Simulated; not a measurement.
**Geometry relaxation of NaTi8Al24 (part 1 of 3)**

- system: NaTi8Al24 (slab, 33 atoms in the cell)
- method: DFT PBE, scalar-relativistic, plane waves, PAW, no spin polarisation

The structure derives from an entry of the Crystallography Open Database. The input holds or restrains some coordinates. Forces given for the steps count only the free coordinates. It belongs to a series of runs on one base structure; here: Na at the far end of a hop. Figures and captions count atoms from 1; the log counts them from 0 in places.

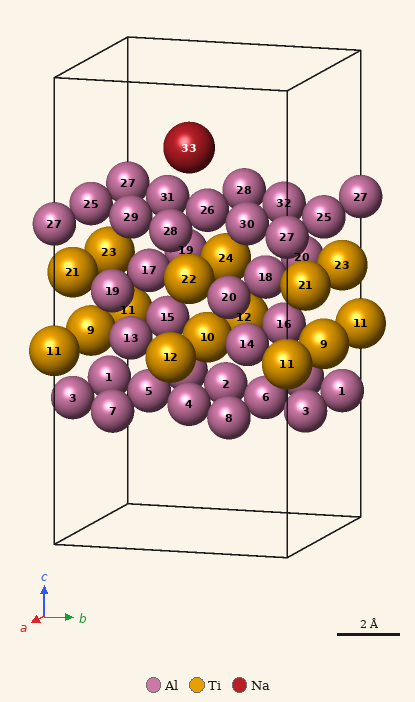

Fig. 1: The starting structure (spheres-only view of the cell of the calculation, with the vacuum cut short, seen slightly off an axis; atoms are numbered from 1 in the order of the input). An atom can appear more than once, as a periodic image.

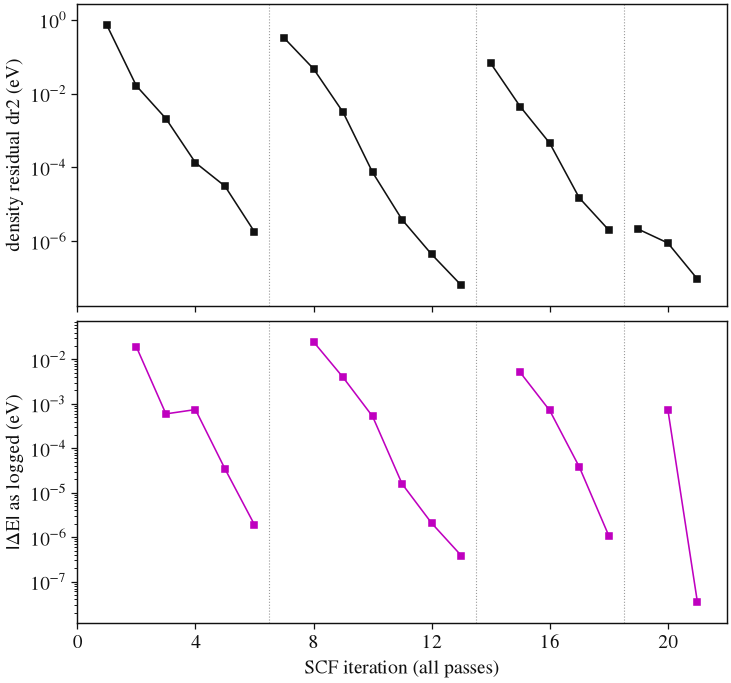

Fig. 2: Convergence of the self-consistent field: density residual dr2 and size of the energy change against the SCF iteration. The dotted lines part the SCF passes of the relaxation: geometry steps, rejected trials and re-solves on a re-selected basis. The passes take 6, 7, 5 and 3 iterations.

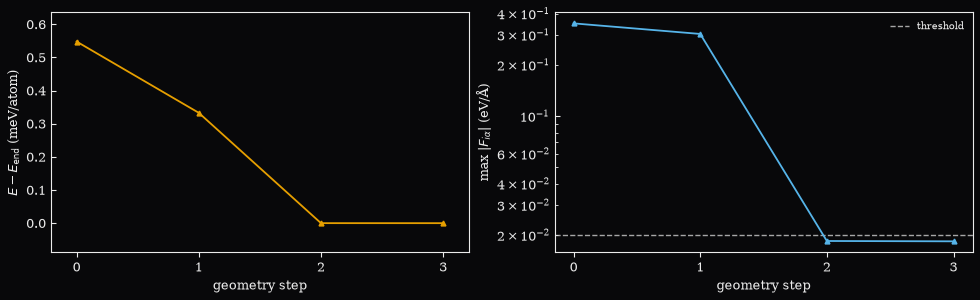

Fig. 3: Progress of the restrained relaxation, step by step (the first geometry is step 0 here and step 1 in the log).

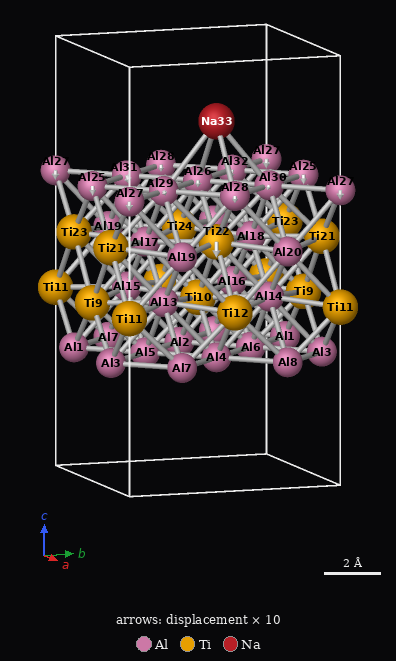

Fig. 4: The starting structure with the displacements as white arrows, magnified 10 times (ball-and-stick view of the cell of the calculation, with the vacuum cut short, seen slightly off an axis). Ti22 moves most: 0.058 Å. Largest moves by element: Ti 0.058 Å, Al 0.035 Å, Na 0.011 Å. The lattice vectors keep their values. Distances before and after: Ti10–Ti22 3.013 → 2.969 Å, Al13–Ti22 2.886 → 2.845 Å, Ti21–Al25 2.767 → 2.740 Å, Ti22–Al26 2.767 → 2.790 Å. The energy falls by 0.5 meV per atom in 3 geometry steps. The largest force component goes from 0.35 to 0.018 eV/Å. (Atoms are counted from 1 in the order of the input.)

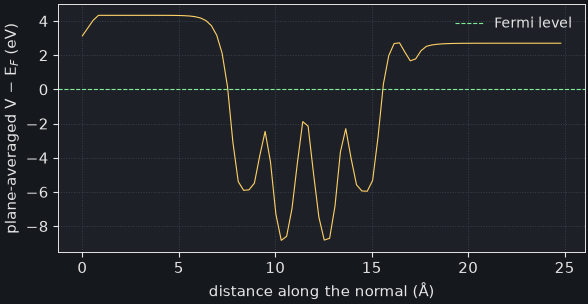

Fig. 5: Plane average of the electrostatic potential energy of an electron across the cell, from the Fermi level. The vacuum level lies 2.70 eV above the Fermi level on the upper side and 4.33 eV on the lower.

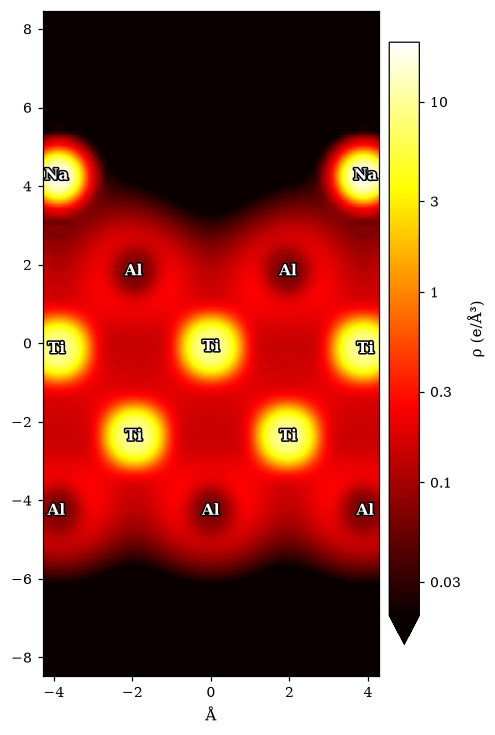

Fig. 6: Valence electron density on the (010) plane of the calculation cell, a cut from vacuum to vacuum. Ti–Al (2.73 Å): ρ is about 0.23 e/Å³ halfway. Ti–Ti (2.97 Å): the density is about 0.2 e/Å³ at the midpoint. Na–Al (3.13 Å): ρ at the midpoint is about 0.09 e/Å³, with its minimum of 0.07 e/Å³ about 1.3 Å from Na. Ti–Al (2.79 Å): ρ is about 0.22 e/Å³ halfway. Ti–Al (2.79 Å): the density is about 0.22 e/Å³ at the midpoint. The density dies away to nearly zero in the vacuum. Core electrons are frozen (PAW), so the fields are smoothed inside the atomic spheres.

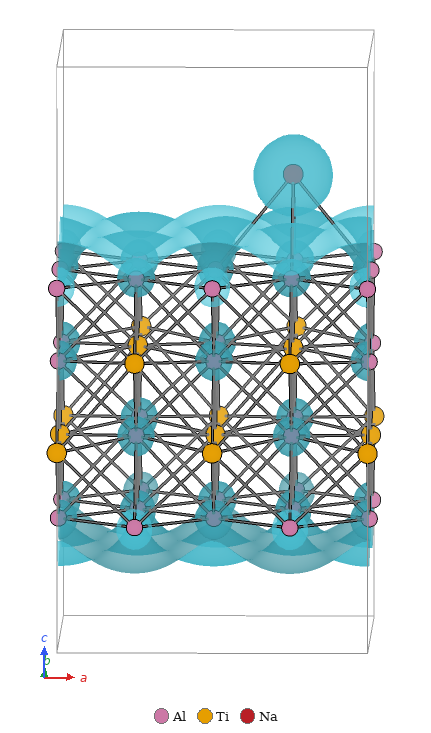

Fig. 7: Isosurface of the valence electron density at 0.1 e/Å³ (cyan), seen at an oblique angle. Sticks mark near contacts. At this value the density is joined into sheets; it holds about 95 % of the electrons treated as valence (semicore included). It is pinched off along the Na–Al (3.13 Å) contacts. On the grid the lowest density along these lines, outside the cores, is 0.23 e/Å³ (Ti–Al, 2.73 Å), 0.24 e/Å³ (Al–Al, 2.73 Å), 0.2 e/Å³ (Ti–Ti, 2.97 Å) and 0.07 e/Å³ (Na–Al, 3.13 Å).

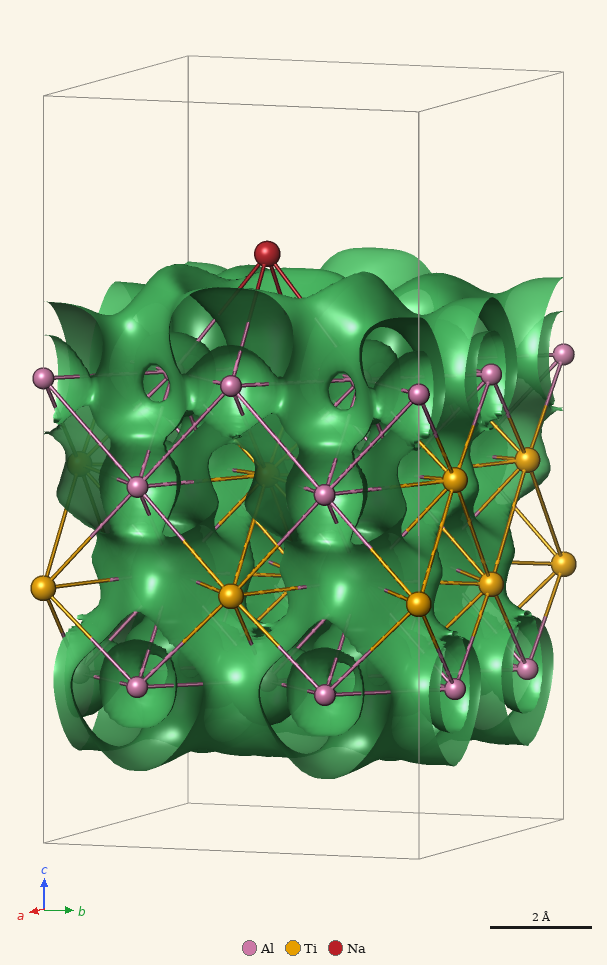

Fig. 8: Isosurface of the electron localisation function at 0.55 (green), seen slightly off an axis. Only the valence region is drawn (cores and ρ < 0.01 e/Å³ removed). Sticks mark near contacts. Profiles from the grid: Ti–Al (2.73 Å): the ELF is about 0.40 at the midpoint (no localised pair between them). Al–Al (2.73 Å): the ELF peaks at about 0.70 between the atoms.

These pictures come from the run below.

Input:
```yaml
crystal:
  lattice:
    - [7.8665414432, 0.0, 0.0]
    - [0.0, 8.0154941126, 0.0]
    - [0.0, 0.0, 25.0747359983]
  atoms:
    - { symbol: Al, position: [0.25, 0.0, 0.3389866198] }
    - { symbol: Al, position: [0.25, 0.5, 0.3389866198] }
    - { symbol: Al, position: [0.75, 0.0, 0.3389866198] }
    - { symbol: Al, position: [0.75, 0.5, 0.3389866198] }
    - { symbol: Al, position: [0.5, 0.25, 0.3389866198] }
    - { symbol: Al, position: [0.5, 0.75, 0.3389866198] }
    - { symbol: Al, position: [0.0, 0.25, 0.3389866198] }
    - { symbol: Al, position: [0.0, 0.75, 0.3389866198] }
    - { symbol: Ti, position: [0.5, 0.0, 0.4145827908] }
    - { symbol: Ti, position: [0.5, 0.5, 0.4145827908] }
    - { symbol: Ti, position: [0.0, 0.0, 0.4145827908] }
    - { symbol: Ti, position: [0.0, 0.5, 0.4145827908] }
    - { symbol: Al, position: [0.75, 0.25, 0.4227658129] }
    - { symbol: Al, position: [0.75, 0.75, 0.4227658129] }
    - { symbol: Al, position: [0.25, 0.25, 0.4227658129] }
    - { symbol: Al, position: [0.25, 0.75, 0.4227658129] }
    - { symbol: Al, position: [0.5, 0.25, 0.4988611906] }
    - { symbol: Al, position: [0.5, 0.75, 0.4988611906] }
    - { symbol: Al, position: [0.0, 0.25, 0.4988611906] }
    - { symbol: Al, position: [0.0, 0.75, 0.4988611906] }
    - { symbol: Ti, position: [0.75, 0.0, 0.5056031756] }
    - { symbol: Ti, position: [0.75, 0.5, 0.5056031756] }
    - { symbol: Ti, position: [0.25, 0.0, 0.5056031756] }
    - { symbol: Ti, position: [0.25, 0.5, 0.5056031756] }
    - { symbol: Al, position: [0.5, 0.0, 0.5832138075] }
    - { symbol: Al, position: [0.5, 0.5, 0.5832138075] }
    - { symbol: Al, position: [0.0, 0.0, 0.5832138075] }
    - { symbol: Al, position: [0.0, 0.5, 0.5832138075] }
    - { symbol: Al, position: [0.75, 0.25, 0.5833063176] }
    - { symbol: Al, position: [0.75, 0.75, 0.5833063176] }
    - { symbol: Al, position: [0.25, 0.25, 0.5833063176] }
    - { symbol: Al, position: [0.25, 0.75, 0.5833063176] }
    - { symbol: Na, position: [0.7501684587, 0.5000841923, 0.6798850641] }
basis:
  ecutwfc: 420
kpoints:
  mp_grid: { grid: [4, 4, 1] }
hamiltonian:
  xc: pbe
scf:
  occupations: { method: gaussian, width: 0.1 }
output:
  forces: true
  eigenvalues: true
  write_density: true
  write_potential: true
  elf: true
  volumetric_format: npy
relax:
  adjacent_minimum: "off"
  f_tol: 0.02
  max_steps: 70
  constraints: [{ sites: [0, 1, 2, 3, 4, 5, 6, 7, 8, 9, 10, 11, 12, 13, 14, 15] }]
efield:
  axis: 3
  dipole_correction: true
  ramp_width: 0.04
```

Run as:
```bash
dft run input.yaml --threads 4 --pin off --max-ram 10240MiB --backend cpu --events-out ev --progress --plain --runs-dir out
```

Output:
```
Engine: dft, x86_64-unknown-linux-gnu
Pseudopotentials: kind: paw
Pseudopotential: Al, paw, valence charge 3, recommended cutoff 420 eV (normal), Al.paw
Pseudopotential: Ti, paw, valence charge 12, recommended cutoff 420 eV (normal), Ti.paw
Pseudopotential: Na, paw, valence charge 9, recommended cutoff 420 eV (normal), Na.paw
Functional definition: PBE
  parameter kappa = 0.804
  parameter beta = 0.06672455060314922
  exchange = pbe_x(kappa = kappa, mu = beta*pi^2/3)
  correlation = pbe_c(beta = beta)
Crystal: 33 atoms, lattice volume = 1581.068 Å³
Basis set: ecut = 420 eV, 30887 PW (Γ), exchange–correlation on 108×108×360 points (8 copies of the dense FFT grid, shifted against one another)
Bands: 122, of which v1, the nominal top of the filled ones, is band 89 counted from 1 (88 counted from 0)
Symmetry: 1 space group operations
Space group: P1 (ITA 1), of the structure as read, at distance tolerance 1.2e-4 Å
k-points: 10 of 16 (time reversal used)
Non-local potential: Al, projectors of the file, l = 0: 2, l = 1: 2, l = 2: 1
Non-local potential: Ti, projectors of the file, l = 0: 3, l = 1: 2, l = 2: 3, l = 3: 1
Non-local potential: Na, projectors of the file, l = 0: 3, l = 1: 2, l = 2: 1
PAW form: soft (Blöchl's): semilocal exchange-correlation on the pseudo side does not see the compensation charge
PAW one-centre angular grid: Al, 110 points (default); XC on 64 Gauss nodes
PAW one-centre angular grid: Ti, 590 points (default); XC on 64 Gauss nodes
PAW one-centre angular grid: Na, 110 points (default); XC on 64 Gauss nodes
Initial density: superposition of atomic densities (neutral atoms: chi_scale 0, normalization atom), corrected by the library's trained network
Initial wavefunctions: pseudopotential atomic-orbital guess
Functional: x = pbe(κ = 0.804, μ = 0.2195149727645171), c = pbe(β = 0.06672455060314922)
SCF iter   1: F=—  HF=-34384.586948 eV  |F-HF|=—  |Δ(HF+E_count)|=         —  Δρ=2.36e-3  dr2=7.13e-1  ethr=1.77e-3  p=0.444 e·Å  D=5.08e-2 V/Å  ΔV_dip=-1.27 eV  dr2_dipole=3.10e-1  V_vac-E_F(+/−)=2.92/4.19 eV  ⟨swp⟩=11.2  Hψ=6642  notcnv=0
efield: sawtooth ramp at fractional position 0.9894 (placed from the atoms, in the widest stretch of the axis that holds none; the zero of the levels goes with the place), width 0.0400; the density the first Hamiltonian is built on has a dipole p = 0.444 e·Å; the dipole correction subtracts the counter field D = 5.08e-2 V/Å, which shifts the + side's vacuum level by -1.27 eV against the − side's; the planar-averaged density in the ramp window peaks in size at 1.2e-5 e/Å³
preconditioner: auto → LDOS  [metal: Δε(μ)=0.018 eV  Ē_g=4.596 eV  σ=0.100 eV  W_gap=0.10  n_scr=194 (ndim 8)  ℏωp=9.6 eV  f_vac=0.557  D(μ)=17.54/eV (n_scr^D=74)  β→1.0]
SCF iter   2: F=—  HF=-34384.567863 eV  |F-HF|=—  |Δ(HF+E_count)|=   1.91e-2  Δρ=7.24e-4  dr2=1.61e-2  ethr=4.03e-4  p=0.542 e·Å  D=6.20e-2 V/Å  ΔV_dip=-1.55 eV  dr2_dipole=1.40e-4  V_vac-E_F(+/−)=2.74/4.30 eV  ⟨swp⟩=2.1  Hψ=1631  notcnv=0  defer=197
SCF iter   3: F=—  HF=-34384.568457 eV  |F-HF|=—  |Δ(HF+E_count)|=   5.94e-4  Δρ=3.20e-4  dr2=2.09e-3  ethr=9.08e-6  p=0.558 e·Å  D=6.38e-2 V/Å  ΔV_dip=-1.60 eV  dr2_dipole=1.34e-4  V_vac-E_F(+/−)=2.72/4.32 eV  ⟨swp⟩=3.3  Hψ=2167  notcnv=0  defer=197
SCF iter   4: F=—  HF=-34384.569198 eV  |F-HF|=—  |Δ(HF+E_count)|=   7.42e-4  Δρ=6.21e-5  dr2=1.33e-4  ethr=1.18e-6  p=0.563 e·Å  D=6.44e-2 V/Å  ΔV_dip=-1.62 eV  dr2_dipole=3.05e-5  V_vac-E_F(+/−)=2.71/4.32 eV  ⟨swp⟩=2.7  Hψ=1834  notcnv=0  defer=183
SCF iter   5: F=—  HF=-34384.569233 eV  |F-HF|=—  |Δ(HF+E_count)|=   3.45e-5  Δρ=3.15e-5  dr2=3.07e-5  ethr=7.53e-8  p=0.565 e·Å  D=6.46e-2 V/Å  ΔV_dip=-1.62 eV  dr2_dipole=2.21e-6  V_vac-E_F(+/−)=2.71/4.33 eV  ⟨swp⟩=2.4  Hψ=1803  notcnv=0  defer=183
SCF iter   6: F=-34384.569235 eV  HF=-34384.569235 eV  |F-HF|=2.94e-7  |Δ(HF+E_count)|=   1.90e-6  Δρ=8.09e-6  dr2=1.77e-6  ethr=5.65e-9  p=0.565 e·Å  D=6.47e-2 V/Å  ΔV_dip=-1.62 eV  dr2_dipole=1.42e-7  V_vac-E_F(+/−)=2.71/4.33 eV  ⟨swp⟩=31.3  Hψ=14122  notcnv=0
SCF 1 converged in 6 iterations: F = -34384.569235 eV  dr2 = 1.77e-6
  greatest PAW one-centre occupation: 0.999 electrons in one spin orbital (limit 2), on the Na atom at site 32 (counted from 0), in its partial waves of l = 0
relax step   1: F+E_penalty+E_count = -34384.56923461 eV  Δ(F+E_penalty+E_count) = +0.000e0 eV  max|allowed force component| = 3.502e-1 eV/Å  Δτ_max = 0.0000 Å  (6 SCF iters, dr2 threshold 1.00e-5 eV, accepted)
Initial density: handed on by an earlier stage of this run
Initial wavefunctions: those handed on with the density
iter 1 solved again at ethr=1.81e-4 eV; its pass at ethr=3.10e-3 eV (dr2=3.20e-1 eV) is discarded
```

Timing: the PBE relaxation behind this (33 atoms in its input) took 76 s of wall time on 4 threads of AMD EPYC 9R45 (Zen 5), with a peak memory of 4.3 GiB. The host was shared, and the program was a development build.
